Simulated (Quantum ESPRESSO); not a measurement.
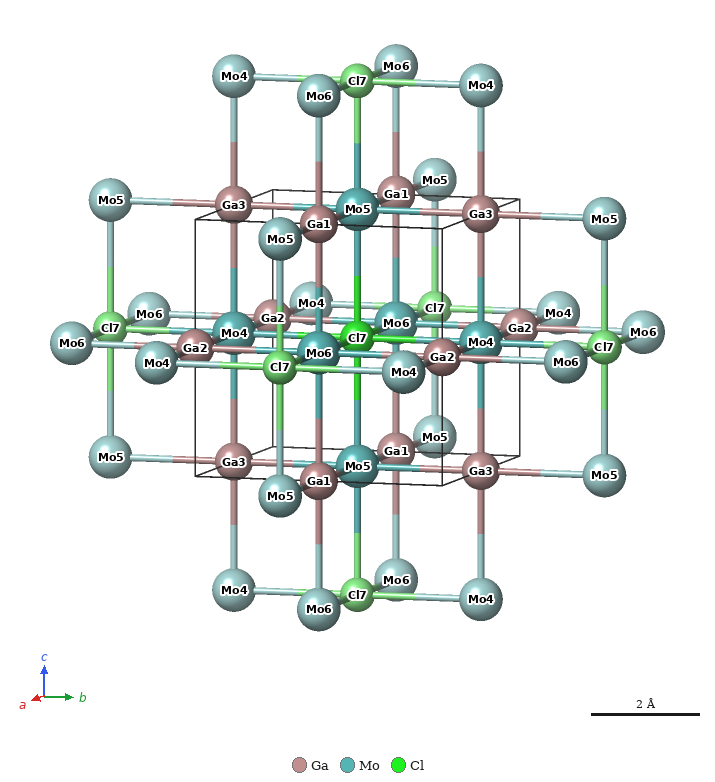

Figure 1. The input geometry (ball-and-stick view of the cell of the calculation, seen slightly off an axis; neighbours outside the cell are drawn fainter; atoms are numbered from 1 in the order of the input). An atom can appear more than once, as a periodic image.

# Band-structure run, with input and output: Ga3Mo3Cl (part 1 of 2)

- system: Ga3Mo3Cl (Pm-3m, 7 atoms in the cell)
- method: Kohn-Sham DFT of a periodic cell, OLYP, JTH 2.0 LDA, no spin polarisation (Quantum ESPRESSO 7.5)

The structure was made by swapping elements on the sites of another compound; it need not be a known phase.

## The input
```
&CONTROL
  calculation = 'scf'
  prefix = 'pwscf'
  outdir = './tmp'
  pseudo_dir = './pseudo'
  tprnfor = .true.
  tstress = .true.
  disk_io = 'low'
/
&SYSTEM
  ibrav = 0
  nat = 7
  ntyp = 3
  ecutwfc = 36
  ecutrho = 216
  nbnd = 57
  input_dft = 'XC-000I-000I-110L-131L-000I-000I'
  occupations = 'smearing'
  smearing = 'fd'
  degauss = 0.01469973
/
&ELECTRONS
  conv_thr = 1.4d-09
  electron_maxstep = 120
  mixing_beta = 0.5
/
ATOMIC_SPECIES
Ga    69.7230 Ga.LDA_PW-JTH.UPF
Mo    95.9500 Mo.LDA_PW-JTH.UPF
Cl    35.4500 Cl.LDA_PW-JTH.UPF
CELL_PARAMETERS angstrom
   4.8202472900    0.0000000000    0.0000000000
   0.0000000000    4.8202472900    0.0000000000
   0.0000000000    0.0000000000    4.8202472900
ATOMIC_POSITIONS angstrom
Ga     0.0000000000    2.4101236450    0.0000000000
Ga     0.0000000000    0.0000000000    2.4101236450
Ga     2.4101236450    0.0000000000    0.0000000000
Mo     2.4101236450    0.0000000000    2.4101236450
Mo     2.4101236450    2.4101236450    0.0000000000
Mo     0.0000000000    2.4101236450    2.4101236450
Cl     2.4101236450    2.4101236450    2.4101236450
K_POINTS automatic
6 6 6 0 0 0
```

## File bands.in
```
&CONTROL
  calculation = 'bands'
  prefix = 'pwscf'
  outdir = './tmp'
  pseudo_dir = './pseudo'
  disk_io = 'low'
  verbosity = 'high'
/
&SYSTEM
  ibrav = 0
  nat = 7
  ntyp = 3
  ecutwfc = 36
  ecutrho = 216
  nbnd = 57
  input_dft = 'XC-000I-000I-110L-131L-000I-000I'
  occupations = 'smearing'
  smearing = 'fd'
  degauss = 0.01469973
/
&ELECTRONS
  conv_thr = 1d-08
  electron_maxstep = 120
  mixing_beta = 0.5
  diago_full_acc = .true.
/
ATOMIC_SPECIES
Ga    69.7230 Ga.LDA_PW-JTH.UPF
Mo    95.9500 Mo.LDA_PW-JTH.UPF
Cl    35.4500 Cl.LDA_PW-JTH.UPF
CELL_PARAMETERS angstrom
   4.8202472900    0.0000000000    0.0000000000
   0.0000000000    4.8202472900    0.0000000000
   0.0000000000    0.0000000000    4.8202472900
ATOMIC_POSITIONS angstrom
Ga     0.0000000000    2.4101236450    0.0000000000
Ga     0.0000000000    0.0000000000    2.4101236450
Ga     2.4101236450    0.0000000000    0.0000000000
Mo     2.4101236450    0.0000000000    2.4101236450
Mo     2.4101236450    2.4101236450    0.0000000000
Mo     0.0000000000    2.4101236450    2.4101236450
Cl     2.4101236450    2.4101236450    2.4101236450
K_POINTS crystal
60
 0.0000000000  0.0000000000  0.0000000000 1
 0.0000000000  0.0714285714  0.0000000000 1
 0.0000000000  0.1428571429  0.0000000000 1
 0.0000000000  0.2142857143  0.0000000000 1
 0.0000000000  0.2857142857  0.0000000000 1
 0.0000000000  0.3571428571  0.0000000000 1
 0.0000000000  0.4285714286  0.0000000000 1
 0.0000000000  0.5000000000  0.0000000000 1
 0.0714285714  0.5000000000  0.0000000000 1
 0.1428571429  0.5000000000  0.0000000000 1
 0.2142857143  0.5000000000  0.0000000000 1
 0.2857142857  0.5000000000  0.0000000000 1
 0.3571428571  0.5000000000  0.0000000000 1
 0.4285714286  0.5000000000  0.0000000000 1
 0.5000000000  0.5000000000  0.0000000000 1
 0.4545454545  0.4545454545  0.0000000000 1
 0.4090909091  0.4090909091  0.0000000000 1
 0.3636363636  0.3636363636  0.0000000000 1
 0.3181818182  0.3181818182  0.0000000000 1
 0.2727272727  0.2727272727  0.0000000000 1
 0.2272727273  0.2272727273  0.0000000000 1
 0.1818181818  0.1818181818  0.0000000000 1
 0.1363636364  0.1363636364  0.0000000000 1
 0.0909090909  0.0909090909  0.0000000000 1
 0.0454545455  0.0454545455  0.0000000000 1
 0.0000000000  0.0000000000  0.0000000000 1
 0.0357142857  0.0357142857  0.0357142857 1
 0.0714285714  0.0714285714  0.0714285714 1
 0.1071428571  0.1071428571  0.1071428571 1
 0.1428571429  0.1428571429  0.1428571429 1
 0.1785714286  0.1785714286  0.1785714286 1
 0.2142857143  0.2142857143  0.2142857143 1
 0.2500000000  0.2500000000  0.2500000000 1
 0.2857142857  0.2857142857  0.2857142857 1
 0.3214285714  0.3214285714  0.3214285714 1
 0.3571428571  0.3571428571  0.3571428571 1
 0.3928571429  0.3928571429  0.3928571429 1
 0.4285714286  0.4285714286  0.4285714286 1
 0.4642857143  0.4642857143  0.4642857143 1
 0.5000000000  0.5000000000  0.5000000000 1
 0.4545454545  0.5000000000  0.4545454545 1
 0.4090909091  0.5000000000  0.4090909091 1
 0.3636363636  0.5000000000  0.3636363636 1
 0.3181818182  0.5000000000  0.3181818182 1
 0.2727272727  0.5000000000  0.2727272727 1
 0.2272727273  0.5000000000  0.2272727273 1
 0.1818181818  0.5000000000  0.1818181818 1
 0.1363636364  0.5000000000  0.1363636364 1
 0.0909090909  0.5000000000  0.0909090909 1
 0.0454545455  0.5000000000  0.0454545455 1
 0.0000000000  0.5000000000  0.0000000000 1
 0.5000000000  0.5000000000  0.0000000000 1
 0.5000000000  0.5000000000  0.0625000000 1
 0.5000000000  0.5000000000  0.1250000000 1
 0.5000000000  0.5000000000  0.1875000000 1
 0.5000000000  0.5000000000  0.2500000000 1
 0.5000000000  0.5000000000  0.3125000000 1
 0.5000000000  0.5000000000  0.3750000000 1
 0.5000000000  0.5000000000  0.4375000000 1
 0.5000000000  0.5000000000  0.5000000000 1
```

Command:
```bash
OMP_NUM_THREADS=1 pw.x -in pw.in > pw.out
OMP_NUM_THREADS=1 pw.x -in bands.in > bands.out
```

## What the program printed
```
This program is part of the open-source Quantum ESPRESSO suite
     for quantum simulation of materials; please cite
         "P. Giannozzi et al., J. Phys.:Condens. Matter 21 395502 (2009);
         "P. Giannozzi et al., J. Phys.:Condens. Matter 29 465901 (2017);
         "P. Giannozzi et al., J. Chem. Phys. 152 154105 (2020);
          URL
     in publications or presentations arising from this work. More details at

     file Ga.LDA_PW-JTH.UPF: wavefunction(s)  0S 4P 0P 3D 0D renormalized
     file Mo.LDA_PW-JTH.UPF: wavefunction(s)  4S 5S 4P 0P 4D 0D renormalized
     file Cl.LDA_PW-JTH.UPF: wavefunction(s)  3S 0S 3P 0P renormalized

     IMPORTANT: XC functional enforced from input :
     Exchange-correlation= XC-000I-000I-110L-131L-000I-000I
                           (   0   0 110 131   0   0   0)
     Any further DFT definition will be discarded
     Please, verify this is what you really want

     Message from routine setup:
     using ibrav=0 with symmetry is DISCOURAGED, use correct ibrav instead

     G-vector sticks info
     --------------------
     sticks:   dense  smooth     PW     G-vecs:    dense   smooth      PW
     Sum        1433     949    293                40483    22119    3743

     Using Slab Decomposition

     bravais-lattice index     =            0
     lattice parameter (alat)  =       9.1089  a.u.
     unit-cell volume          =     755.7959 (a.u.)^3
     number of atoms/cell      =            7
     number of atomic types    =            3
     number of electrons       =        88.00
     number of Kohn-Sham states=           57
     kinetic-energy cutoff     =      36.0000  Ry
     charge density cutoff     =     216.0000  Ry
     scf convergence threshold =      1.4E-09
     mixing beta               =       0.5000
     number of iterations used =            8  plain     mixing
     Exchange-correlation= XC-000I-000I-110L-131L-000I-000I
                           (   0   0 110 131   0   0   0)

     celldm(1)=   9.108947  celldm(2)=   0.000000  celldm(3)=   0.000000
     celldm(4)=   0.000000  celldm(5)=   0.000000  celldm(6)=   0.000000

     crystal axes: (cart. coord. in units of alat)
               a(1) = (   1.000000   0.000000   0.000000 )
               a(2) = (   0.000000   1.000000   0.000000 )
               a(3) = (   0.000000   0.000000   1.000000 )

     reciprocal axes: (cart. coord. in units 2 pi/alat)
               b(1) = (  1.000000  0.000000  0.000000 )
               b(2) = (  0.000000  1.000000  0.000000 )
               b(3) = (  0.000000  0.000000  1.000000 )

     PseudoPot. # 1 for Ga read from file:
     Ga.LDA_PW-JTH.UPF
     Pseudo is Projector augmented-wave + core cor, Zval = 13.0
     Generated using ATOMPAW code
     Shape of augmentation charge: BESSEL
     Using radial grid of 1052 points,  6 beta functions with:
                l(1) =   0
                l(2) =   0
                l(3) =   1
                l(4) =   1
                l(5) =   2
                l(6) =   2
     Q(r) pseudized with 0 coefficients

     PseudoPot. # 2 for Mo read from file:
     Mo.LDA_PW-JTH.UPF
     Pseudo is Projector augmented-wave + core cor, Zval = 14.0
     Generated using ATOMPAW code
     Shape of augmentation charge: SINC**2
     Using radial grid of 1076 points,  6 beta functions with:
                l(1) =   0
                l(2) =   0
                l(3) =   1
                l(4) =   1
                l(5) =   2
                l(6) =   2
     Q(r) pseudized with 0 coefficients

     PseudoPot. # 3 for Cl read from file:
     Cl.LDA_PW-JTH.UPF
     Pseudo is Projector augmented-wave + core cor, Zval =  7.0
     Generated using ATOMPAW code
     Shape of augmentation charge: SINC**2
     Using radial grid of 1004 points,  4 beta functions with:
                l(1) =   0
                l(2) =   0
                l(3) =   1
                l(4) =   1
     Q(r) pseudized with 0 coefficients

     atomic species   valence    mass     pseudopotential
     Ga               13.00    69.72300     Ga( 1.00)
     Mo               14.00    95.95000     Mo( 1.00)
     Cl                7.00    35.45000     Cl( 1.00)

     48 Sym. Ops., with inversion, found

   Cartesian axes

     site n.     atom                  positions (alat units)
         1        Ga     tau(   1) = (   0.0000000   0.5000000   0.0000000  )
         2        Ga     tau(   2) = (   0.0000000   0.0000000   0.5000000  )
         3        Ga     tau(   3) = (   0.5000000   0.0000000   0.0000000  )
         4        Mo     tau(   4) = (   0.5000000   0.0000000   0.5000000  )
         5        Mo     tau(   5) = (   0.5000000   0.5000000   0.0000000  )
         6        Mo     tau(   6) = (   0.0000000   0.5000000   0.5000000  )
         7        Cl     tau(   7) = (   0.5000000   0.5000000   0.5000000  )

     number of k points=    20  Fermi-Dirac smearing, width (Ry)=  0.0147
                       cart. coord. in units 2pi/alat
        k(    1) = (   0.0000000   0.0000000   0.0000000), wk =   0.0092593
        k(    2) = (   0.0000000   0.0000000   0.1666667), wk =   0.0555556
        k(    3) = (   0.0000000   0.0000000   0.3333333), wk =   0.0555556
        k(    4) = (   0.0000000   0.0000000  -0.5000000), wk =   0.0277778
        k(    5) = (   0.0000000   0.1666667   0.1666667), wk =   0.1111111
        k(    6) = (   0.0000000   0.1666667   0.3333333), wk =   0.2222222
        k(    7) = (   0.0000000   0.1666667  -0.5000000), wk =   0.1111111
        k(    8) = (   0.0000000   0.3333333   0.3333333), wk =   0.1111111
        k(    9) = (   0.0000000   0.3333333  -0.5000000), wk =   0.1111111
        k(   10) = (   0.0000000  -0.5000000  -0.5000000), wk =   0.0277778
        k(   11) = (   0.1666667   0.1666667   0.1666667), wk =   0.0740741
        k(   12) = (   0.1666667   0.1666667   0.3333333), wk =   0.2222222
        k(   13) = (   0.1666667   0.1666667  -0.5000000), wk =   0.1111111
        k(   14) = (   0.1666667   0.3333333   0.3333333), wk =   0.2222222
        k(   15) = (   0.1666667   0.3333333  -0.5000000), wk =   0.2222222
        k(   16) = (   0.1666667  -0.5000000  -0.5000000), wk =   0.0555556
        k(   17) = (   0.3333333   0.3333333   0.3333333), wk =   0.0740741
        k(   18) = (   0.3333333   0.3333333  -0.5000000), wk =   0.1111111
        k(   19) = (   0.3333333  -0.5000000  -0.5000000), wk =   0.0555556
        k(   20) = (  -0.5000000  -0.5000000  -0.5000000), wk =   0.0092593

     Dense  grid:    40483 G-vectors     FFT dimensions: (  45,  45,  45)

     Smooth grid:    22119 G-vectors     FFT dimensions: (  36,  36,  36)

     WARNING: libxc functional with ID  110 depends
      on external parameters: check the user_guide of
      QE if you need to modify them or to check their
      default values.

     WARNING: libxc functional with ID  131 depends
      on external parameters: check the user_guide of
      QE if you need to modify them or to check their
      default values.

     Check: negative core charge=   -0.000010

     Initial potential from superposition of free atoms

     starting charge      87.9902, renormalised to      88.0000

     negative rho (up, down):  7.033E-02 0.000E+00
     Starting wfcs are  116 randomized atomic wfcs

     Self-consistent Calculation

     iteration #  1     ecut=    36.00 Ry     beta= 0.50
     Davidson diagonalization with overlap
     ethr =  1.00E-02,  avg # of iterations =  3.4

     Threshold (ethr) on eigenvalues was too large:
     Diagonalizing with lowered threshold

     Davidson diagonalization with overlap
     ethr =  3.81E-04,  avg # of iterations =  5.5

     negative rho (up, down):  7.117E-02 0.000E+00

     total energy              =   -2018.68307601 Ry
     estimated scf accuracy    <       0.32706248 Ry

     iteration #  2     ecut=    36.00 Ry     beta= 0.50
     Davidson diagonalization with overlap
     ethr =  3.72E-04,  avg # of iterations =  3.1

     negative rho (up, down):  7.226E-02 0.000E+00

     total energy              =   -2018.73449397 Ry
     estimated scf accuracy    <       0.15756461 Ry

     iteration #  3     ecut=    36.00 Ry     beta= 0.50
     Davidson diagonalization with overlap
     ethr =  1.79E-04,  avg # of iterations =  2.1

     negative rho (up, down):  7.324E-02 0.000E+00

     total energy              =   -2018.76552605 Ry
     estimated scf accuracy    <       0.01356722 Ry

     iteration #  4     ecut=    36.00 Ry     beta= 0.50
     Davidson diagonalization with overlap
     ethr =  1.54E-05,  avg # of iterations =  4.2

     negative rho (up, down):  7.317E-02 0.000E+00

     total energy              =   -2018.76747591 Ry
     estimated scf accuracy    <       0.00173957 Ry

     iteration #  5     ecut=    36.00 Ry     beta= 0.50
     Davidson diagonalization with overlap
     ethr =  1.98E-06,  avg # of iterations =  5.0

     negative rho (up, down):  7.308E-02 0.000E+00

     total energy              =   -2018.76789328 Ry
     estimated scf accuracy    <       0.00013688 Ry

     iteration #  6     ecut=    36.00 Ry     beta= 0.50
     Davidson diagonalization with overlap
     ethr =  1.56E-07,  avg # of iterations =  4.0

     negative rho (up, down):  7.308E-02 0.000E+00

     total energy              =   -2018.76794493 Ry
     estimated scf accuracy    <       0.00001618 Ry

     iteration #  7     ecut=    36.00 Ry     beta= 0.50
     Davidson diagonalization with overlap
     ethr =  1.84E-08,  avg # of iterations =  2.8

     negative rho (up, down):  7.304E-02 0.000E+00

     total energy              =   -2018.76795089 Ry
     estimated scf accuracy    <       0.00000108 Ry

     iteration #  8     ecut=    36.00 Ry     beta= 0.50
     Davidson diagonalization with overlap
     ethr =  1.23E-09,  avg # of iterations =  4.3

     negative rho (up, down):  7.303E-02 0.000E+00

     total energy              =   -2018.76795215 Ry
     estimated scf accuracy    <       0.00000058 Ry

     iteration #  9     ecut=    36.00 Ry     beta= 0.50
     Davidson diagonalization with overlap
     ethr =  6.55E-10,  avg # of iterations =  2.6

     negative rho (up, down):  7.303E-02 0.000E+00

     total energy              =   -2018.76795252 Ry
     estimated scf accuracy    <       0.00000003 Ry

     iteration # 10     ecut=    36.00 Ry     beta= 0.50
     Davidson diagonalization with overlap
     ethr =  3.55E-11,  avg # of iterations =  4.1

     negative rho (up, down):  7.303E-02 0.000E+00

     total energy              =   -2018.76795257 Ry
     estimated scf accuracy    <          3.6E-09 Ry

     iteration # 11     ecut=    36.00 Ry     beta= 0.50
     Davidson diagonalization with overlap
     ethr =  4.14E-12,  avg # of iterations =  4.0

     negative rho (up, down):  7.303E-02 0.000E+00

     total energy              =   -2018.76795258 Ry
     estimated scf accuracy    <          1.7E-09 Ry

     iteration # 12     ecut=    36.00 Ry     beta= 0.50
     Davidson diagonalization with overlap
     ethr =  1.98E-12,  avg # of iterations =  3.2

     negative rho (up, down):  7.303E-02 0.000E+00

     End of self-consistent calculation

          k = 0.0000 0.0000 0.0000 (  2777 PWs)   bands (ev):
```

Cost: the OLYP band structure behind this (7 atoms in its input) took 2.1 min of wall time on one thread of AMD EPYC 9R45 (Zen 5). The host was shared with other jobs, which can slow a run.
